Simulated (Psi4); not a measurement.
**A workflow on C2H6OS (dimethyl sulfoxide)**

Wanted: a structure relaxation (B3LYP-D4/6-31G*), then vibrational wavenumbers of C2H6OS (dimethyl sulfoxide). The job is set up through an ASE script.

The calculation is run with Psi4 1.11.

**What was measured.**

From NIST CCCBDB, for the gas: dipole moment 3.96 D.

The runs below are set against these values where they give the same quantity.

### 1 The system as given

The species is C2H6OS (10 atoms), meant as a singlet with charge 0. As SMILES, `CS(C)=O`. All atoms were displaced at random from a relaxed shape. The run starts from this shape.

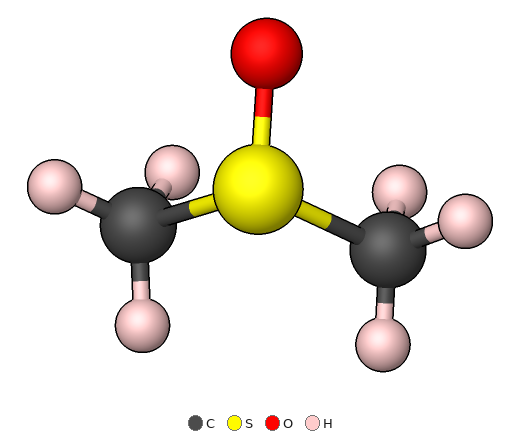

Viewed from a chosen angle; carbon dark grey, sulfur yellow, oxygen red, hydrogen pink.

### 2 A geometry optimisation at B3LYP-D4/6-31G(d) (density fitting, Cartesian functions) (run 1)

c2h6os.sdf reads:

```

     RDKit          3D

 10  9  0  0  0  0  0  0  0  0999 V2000
   -0.5981    1.1003   -0.6760 C   0  0  0  0  0  0  0  0  0  0  0  0
    0.4184   -0.5477   -0.8122 S   0  0  0  0  0  0  0  0  0  0  0  0
    0.6975   -0.6329    1.0042 C   0  0  0  0  0  0  0  0  0  0  0  0
   -0.5796   -1.5613   -1.1674 O   0  0  0  0  0  0  0  0  0  0  0  0
   -0.9176    1.2490   -1.6953 H   0  0  0  0  0  0  0  0  0  0  0  0
   -1.4281    0.8356   -0.0150 H   0  0  0  0  0  0  0  0  0  0  0  0
    0.1541    1.7881   -0.3134 H   0  0  0  0  0  0  0  0  0  0  0  0
   -0.2667   -0.7601    1.5065 H   0  0  0  0  0  0  0  0  0  0  0  0
    1.3502    0.0992    1.3098 H   0  0  0  0  0  0  0  0  0  0  0  0
    1.1767   -1.6465    1.0446 H   0  0  0  0  0  0  0  0  0  0  0  0
  2  1  1  0
  3  2  1  0
  4  2  1  0
  5  1  1  0
  6  1  1  0
  7  1  1  0
  8  3  1  0
  9  3  1  0
 10  3  1  0
M  CHG  2   2   1   4  -1
M  END
$$$$
```

c2h6os_ase.py reads:

```python
import numpy as np
from ase.calculators.psi4 import Psi4
from ase.io import read
from ase.optimize import LBFGS

mol = read('c2h6os.sdf')
calc = Psi4(atoms=mol, method='b3lyp-d4', basis='6-31G*', memory='1600MB', num_threads=1, charge=0, multiplicity=1, label='psi4-calc', reference='rks')
mol.calc = calc

opt = LBFGS(mol)
done = opt.run(fmax=0.02, steps=40)
print('converged:', done)
for s, p in zip(mol.symbols, mol.positions):
    print(f'{s:2s} {p[0]:12.6f} {p[1]:12.6f} {p[2]:12.6f}')
```

Command:

```sh
$ python c2h6os_ase.py
```

psi4-calc.dat:

```text
[...]
  Running in c1 symmetry.
[...]
  Nuclear repulsion =  181.821312753288481
[...]
  Multiplicity = 1
[...]
  Nalpha       = 21
  Nbeta        = 21
[...]
    Number of basis functions: 76
[...]
   @DF-RKS iter   1:  -552.82881496999119   -9.11404e-02   1.19760e-02 DIIS/ADIIS
[...]
   @DF-RKS iter  12:  -553.19787474993666   -2.16005e-12   7.06950e-09 DIIS
[...]
    Orbital Energies [Eh]
    ---------------------
    Doubly Occupied:
       1A    -88.985136     2A    -19.098902     3A    -10.213711
       4A    -10.213704     5A     -8.032223     6A     -5.996171
       7A     -5.995482     8A     -5.989518     9A     -0.996986
      10A     -0.788062    11A     -0.720379    12A     -0.604164
      13A     -0.466367    14A     -0.456565    15A     -0.455121
      16A     -0.425849    17A     -0.397021    18A     -0.391646
      19A     -0.350462    20A     -0.259863    21A     -0.222468
[...]
  @DF-RKS Final Energy:  -553.19787474993666
   => Energetics <=
    Nuclear Repulsion Energy =            181.8213127532884812
    One-Electron Energy =               -1120.5692789970985359
    Two-Electron Energy =                 423.8108488363784545
    DFT Exchange-Correlation Energy =     -38.2498402188336826
    Empirical Dispersion Energy =          -0.0109171236713600
    VV10 Nonlocal Energy =                  0.0000000000000000
    Total Energy =                       -553.1978747499366591
[...]
 Multipole Moments:
 ------------------------------------------------------------------------------------
     Multipole            Electronic (a.u.)      Nuclear  (a.u.)        Total (a.u.)
 ------------------------------------------------------------------------------------
 L = 1.  Multiply by 2.5417464519 to convert [e a0] to [Debye]
 Dipole X            :          0.7626537           -0.2500898            0.5125639
 Dipole Y            :         -3.1074189            4.2896238            1.1822049
 Dipole Z            :         -3.8544297            4.7039626            0.8495329
 Magnitude           :                                                    1.5433847
[...]
  -Total Gradient:
     Atom            X                  Y                   Z
    ------   -----------------  -----------------  -----------------
       1       -0.000095304552     0.000091939849    -0.000056666875
       2        0.000070755785     0.000284687038    -0.000055973756
       3       -0.000037347306    -0.000125145501    -0.000079714373
       4        0.000076468482    -0.000125899493     0.000278800114
       5       -0.000104764990     0.000091038798     0.000281996755
       6        0.000271462419    -0.000043733764    -0.000178959270
       7       -0.000249715002    -0.000133465758    -0.000263501781
       8       -0.000014513250    -0.000080210739    -0.000326662839
       9        0.000204217142    -0.000202956765     0.000080304487
      10       -0.000139532373     0.000021465346     0.000243459723
[...]
```

Standard output:

```text
Step     Time          Energy          fmax
LBFGS:    0 hh:mm:ss   -15052.840993        4.332533
LBFGS:    1 hh:mm:ss   -15053.129267        1.805754
LBFGS:    2 hh:mm:ss   -15053.210922        0.657534
LBFGS:    3 hh:mm:ss   -15053.245065        0.384003
LBFGS:    4 hh:mm:ss   -15053.256836        0.393267
LBFGS:    5 hh:mm:ss   -15053.272828        0.219783
LBFGS:    6 hh:mm:ss   -15053.275936        0.154892
LBFGS:    7 hh:mm:ss   -15053.278232        0.109066
LBFGS:    8 hh:mm:ss   -15053.278940        0.092113
LBFGS:    9 hh:mm:ss   -15053.279720        0.068715
LBFGS:   10 hh:mm:ss   -15053.280219        0.058377
LBFGS:   11 hh:mm:ss   -15053.280532        0.036731
LBFGS:   12 hh:mm:ss   -15053.280706        0.036992
LBFGS:   13 hh:mm:ss   -15053.280838        0.028740
LBFGS:   14 hh:mm:ss   -15053.280918        0.019889
converged: True
C     -0.559179     1.040188    -0.684765
S      0.383117    -0.529373    -0.824263
C      0.706182    -0.708211     0.973881
O     -0.598266    -1.611795    -1.209567
H     -0.915354     1.291078    -1.686359
H     -1.414762     0.890984    -0.020253
H      0.091647     1.836754    -0.312667
H     -0.247213    -0.725141     1.509741
H      1.342149     0.109131     1.327475
H      1.218562    -1.662877     1.113782
```

Wall time 72 s (1 thread of Intel Xeon 6975P-C (Granite Rapids), shared host); peak memory 1.1 GiB.

Step by step:

```tsv
step	energy from the first frame kept (eV)	largest force (eV/Å)
0	0.0000	4.3325
1	-0.2883	1.8058
2	-0.3699	0.6575
3	-0.4041	0.3840
4	-0.4158	0.3933
5	-0.4318	0.2198
6	-0.4349	0.1549
7	-0.4372	0.1091
8	-0.4379	0.0921
9	-0.4387	0.0687
10	-0.4392	0.0584
11	-0.4395	0.0367
12	-0.4397	0.0370
13	-0.4398	0.0287
14	-0.4399	0.0199
```

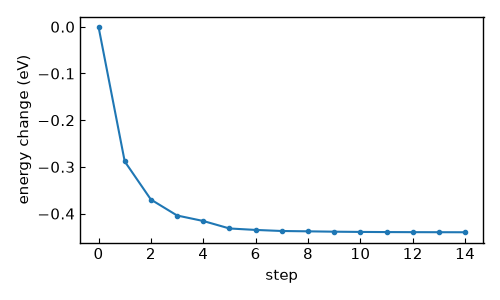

Energy along the run.

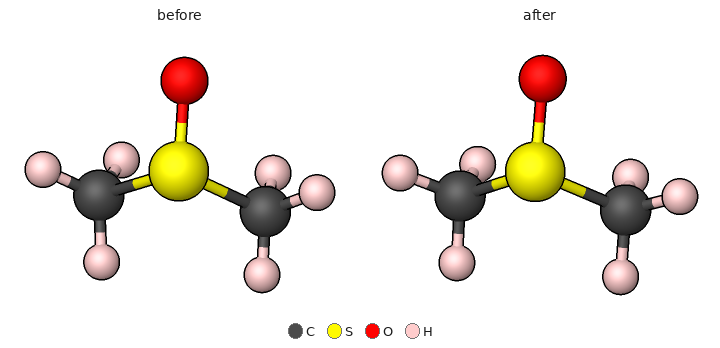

Before and after, at one scale.

After the run. Bond lengths: C1–S2 1.836 Å, S2–C3 1.836 Å, S2–O4 1.511 Å, C1–H5 1.092 Å, C1–H6 1.094 Å, C1–H7 1.094 Å, C3–H8 1.094 Å, C3–H9 1.094 Å, C3–H10 1.092 Å. Some angles: C1–S2–C3 95.7°, C1–S2–O4 107.4°, C3–S2–O4 107.1°, S2–C1–H5 107.1°, S2–C1–H6 109.3°, S2–C1–H7 110.1°, S2–C3–H8 109.1°, S2–C3–H9 110.2°, S2–C3–H10 107.0°, H5–C1–H6 109.5°.

### 3 The harmonic vibrations at B3LYP-D4/6-31G(d) (density fitting, Cartesian functions) (run 2)

c2h6os.sdf reads:

```

     RDKit          3D

 10  9  0  0  0  0  0  0  0  0999 V2000
   -0.5483    1.0616   -0.6664 C   0  0  0  0  0  0  0  0  0  0  0  0
    0.3940   -0.5080   -0.8059 S   0  0  0  0  0  0  0  0  0  0  0  0
    0.7171   -0.6868    0.9923 C   0  0  0  0  0  0  0  0  0  0  0  0
   -0.5874   -1.5904   -1.1912 O   0  0  0  0  0  0  0  0  0  0  0  0
   -0.9045    1.3125   -1.6680 H   0  0  0  0  0  0  0  0  0  0  0  0
   -1.4039    0.9124   -0.0019 H   0  0  0  0  0  0  0  0  0  0  0  0
    0.1025    1.8582   -0.2943 H   0  0  0  0  0  0  0  0  0  0  0  0
   -0.2363   -0.7037    1.5281 H   0  0  0  0  0  0  0  0  0  0  0  0
    1.3530    0.1305    1.3459 H   0  0  0  0  0  0  0  0  0  0  0  0
    1.2294   -1.6415    1.1322 H   0  0  0  0  0  0  0  0  0  0  0  0
  2  1  1  0
  3  2  1  0
  4  2  1  0
  5  1  1  0
  6  1  1  0
  7  1  1  0
  8  3  1  0
  9  3  1  0
 10  3  1  0
M  CHG  2   2   1   4  -1
M  END
$$$$
```

run_ase.py reads:

```python
import numpy as np
from ase.calculators.psi4 import Psi4
from ase.io import read
from ase.vibrations import Vibrations

mol = read('c2h6os.sdf')
calc = Psi4(atoms=mol, method='b3lyp-d4', basis='6-31G*', memory='1600MB', num_threads=1, charge=0, multiplicity=1, label='c2h6os')
mol.calc = calc

vib = Vibrations(mol, delta=0.01)
vib.run()
vib.summary()
```

Command:

```sh
$ python run_ase.py
```

c2h6os.dat:

```text
[...]
  Running in c1 symmetry.
[...]
  Nuclear repulsion =  181.799176814850057
[...]
  Multiplicity = 1
[...]
  Nalpha       = 21
  Nbeta        = 21
[...]
    Number of basis functions: 76
[...]
   @DF-RKS iter   1:  -552.82884673740227   -9.18643e-02   1.19753e-02 ADIIS/DIIS
[...]
   @DF-RKS iter  12:  -553.19786094470351   -6.13909e-12   5.02179e-09 DIIS
[...]
    Orbital Energies [Eh]
    ---------------------
    Doubly Occupied:
       1A    -88.985245     2A    -19.098879     3A    -10.213788
       4A    -10.213749     5A     -8.032314     6A     -5.996266
       7A     -5.995575     8A     -5.989608     9A     -0.996973
      10A     -0.788008    11A     -0.720298    12A     -0.604315
      13A     -0.466287    14A     -0.456520    15A     -0.454779
      16A     -0.425836    17A     -0.396899    18A     -0.391852
      19A     -0.350452    20A     -0.259883    21A     -0.222445
[...]
  @DF-RKS Final Energy:  -553.19786094470351
   => Energetics <=
    Nuclear Repulsion Energy =            181.7991768148500569
    One-Electron Energy =               -1120.5249563807733466
    Two-Electron Energy =                 423.7882144585454967
    DFT Exchange-Correlation Energy =     -38.2493801556705648
    Empirical Dispersion Energy =          -0.0109156816551048
    VV10 Nonlocal Energy =                  0.0000000000000000
    Total Energy =                       -553.1978609447035069
[...]
 Multipole Moments:
 ------------------------------------------------------------------------------------
     Multipole            Electronic (a.u.)      Nuclear  (a.u.)        Total (a.u.)
 ------------------------------------------------------------------------------------
 L = 1.  Multiply by 2.5417464519 to convert [e a0] to [Debye]
 Dipole X            :          0.7621953           -0.2502068            0.5119885
 Dipole Y            :         -3.1070892            4.2897348            1.1826456
 Dipole Z            :         -3.8623382            4.7126389            0.8503007
 Magnitude           :                                                    1.5439540
[...]
  -Total Gradient:
     Atom            X                  Y                   Z
    ------   -----------------  -----------------  -----------------
       1       -0.000107114489     0.000095560405    -0.000202588297
       2       -0.000169743117     0.000763468107    -0.000143864314
       3       -0.000330942840     0.000509242558    -0.000961750269
       4        0.000091313224    -0.000159619731     0.000307800034
       5       -0.000137344633     0.000136779548     0.000286717840
       6        0.000269367757    -0.000050884755    -0.000180776430
       7       -0.000242064065    -0.000129297347    -0.000261418415
       8        0.000128767793    -0.000362540525    -0.000278974507
       9        0.000300438525    -0.000418602030     0.000108759210
      10        0.000167764864    -0.000598121439     0.001235535559
[...]
```

Standard output:

```text
---------------------
  #    meV     cm^-1
---------------------
  0    3.4i     27.6i
  1    2.6i     20.9i
  2    1.0i      8.4i
  3    0.8i      6.5i
  4    0.5i      4.2i
  5    0.1i      1.1i
  6   21.1     170.4
  7   27.6     222.4
  8   35.1     283.0
  9   39.7     320.3
 10   45.0     363.3
 11   79.1     638.2
 12   82.6     666.3
 13  112.2     905.0
 14  117.1     944.8
 15  120.6     972.9
 16  128.7    1038.2
 17  136.6    1102.0
 18  167.0    1347.2
 19  170.0    1370.8
 20  182.3    1470.1
 21  183.9    1483.0
 22  184.5    1488.3
 23  186.8    1506.6
 24  379.6    3062.0
 25  380.1    3065.4
 26  391.7    3159.0
 27  392.2    3163.6
 28  393.0    3169.9
 29  393.3    3172.2
---------------------
Zero-point energy: 2.175 eV
```

Run time: 4.7 min. Hardware: 1 thread of Intel Xeon 6975P-C (Granite Rapids), shared host; peak memory 2.3 GiB.

### 4 Summary of results

| quantity | value |
| --- | --- |
| run 1, B3LYP-D4/6-31G*: total energy at the end | -553.19787 Eh |
| run 1, B3LYP-D4/6-31G*: dipole moment | 3.92 D |
| run 1, B3LYP-D4/6-31G*: HOMO energy | -6.05 eV |
| run 1, B3LYP-D4/6-31G*: LUMO energy | 1.16 eV |
| run 1, B3LYP-D4/6-31G*: HOMO–LUMO gap | 7.21 eV |
| run 1, B3LYP-D4/6-31G*: dispersion energy | -28.66 kJ/mol |

The optimisation (run 1, B3LYP-D4/6-31G*) took 14 steps and changed the energy by -0.440 eV. Experiment gives 3.96 D for the dipole moment (NIST CCCBDB), so the computed value is 0.04 D (0.9 %) too low.
